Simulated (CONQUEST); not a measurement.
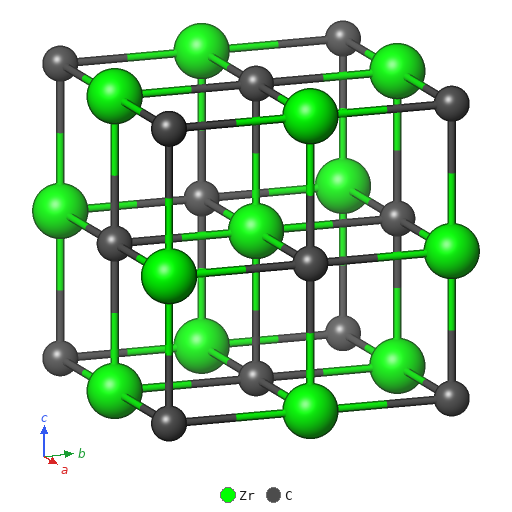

System: ZrC, space group Fm-3m (No. 225). The picture shows the conventional cell.

Structure:
```
CELL_PARAMETERS angstrom
3.34462 0.00000 0.00000
0.00000 3.34462 0.00000
0.00000 0.00000 4.73000
ATOMIC_POSITIONS crystal
Zr 0.00000 0.00000 0.50000
Zr 0.50000 0.50000 0.00000
C 0.00000 0.00000 0.00000
C 0.50000 0.50000 0.50000
```

How it was computed, with CONQUEST 1.3: DFT in numerical atomic orbitals with pseudopotentials, no spin polarisation; energies at scaled volumes of the given cell, shape and fractions fixed, counted from the fit's minimum, third-order Birch-Murnaghan fit. Level: PBEsol.

- k mesh: 8×8×6
- occupations: Fermi–Dirac
- smearing width: 0.05 eV
- potentials: PseudoDojo NC PBEsol
- program settings: basis DZP, grid points 32,32,48

Describe the result: the energy and pressure against volume. The volume takes the values 12.43, 12.70, 12.96, 13.23, 13.49, 13.76, 14.02 Å³/atom.

A third-order Birch–Murnaghan fit gives V0 = 12.82 Å³/atom, B0 = 243 GPa and B′ = 5.3. The energy is 9.19 meV/atom at volume 12.43 Å³/atom and 71.24 meV/atom at 14.02 Å³/atom; the lowest computed point is at volume 12.70 Å³/atom (0.79 meV/atom). The pressure falls from 7.92 GPa at volume 12.43 Å³/atom to −17.60 GPa at 14.02 Å³/atom, and changes sign near 12.82 Å³/atom.

| volume (Å³/atom) | energy (meV/atom) | pressure (GPa) |
| --- | --- | --- |
| 12.43 | 9.19 | 7.92 |
| 12.70 | 0.79 | 2.20 |
| 12.96 | 1.37 | −2.49 |
| 13.23 | 9.29 | −7.10 |
| 13.49 | 24.36 | −11.06 |
| 13.76 | 45.23 | −14.22 |
| 14.02 | 71.24 | −17.60 |

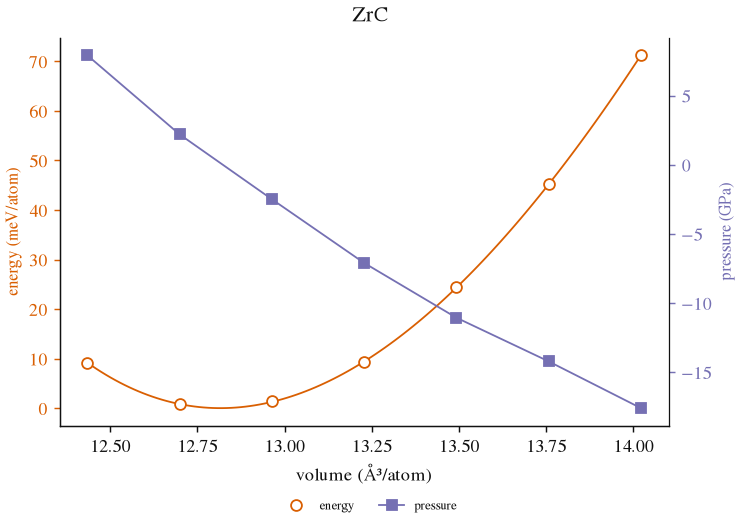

Timing: the PBEsol equation of state behind this took 20 min on one thread of Intel Xeon Platinum 8488C (Sapphire Rapids). The host was shared with other jobs.
